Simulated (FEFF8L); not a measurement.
# EXAFS of RuP at the P K edge

RuP in the orthorhombic space group Pnma, a = 5.533 Å, b = 3.185 Å and c = 6.131 Å. The EXAFS of the P atoms was computed with FEFF from the structure: scattering paths within 4.8 Å, amplitude factor 1. Left: the oscillations, weighted by k². Right: the size of their Fourier transform over k from 3 to 11.5 1/Å. Ticks at the foot mark the neighbours' distances.

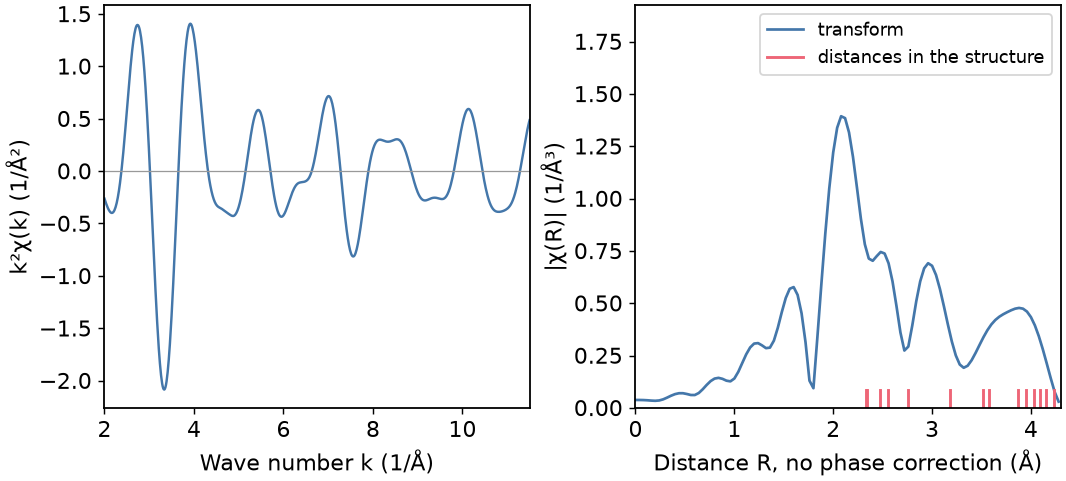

The nearest neighbours are three Ru at 2.33 to 2.34 Å, three Ru at 2.47 to 2.55 Å, two P at 2.76 Å and two P at 3.18 Å. The transform's peaks needn't stand at these distances: no phase correction is made, shells interfere, scattering over several neighbours adds peaks of its own, and a heavy neighbour alone can give two peaks. The highest peak lies at 2.09 Å. Thermal motion is put in for 150 K by a Debye model, whose Debye temperature of 320 K is assumed. As all pairs share one Debye temperature, stiff bonds come out too soft and soft ones too stiff. The cell comes from a calculation, not from diffraction.

The run (FEFF8L, EXAFS paths, PRu, core hole full) took 0.55 s on 1 thread of Arm Neoverse V1, shared host.
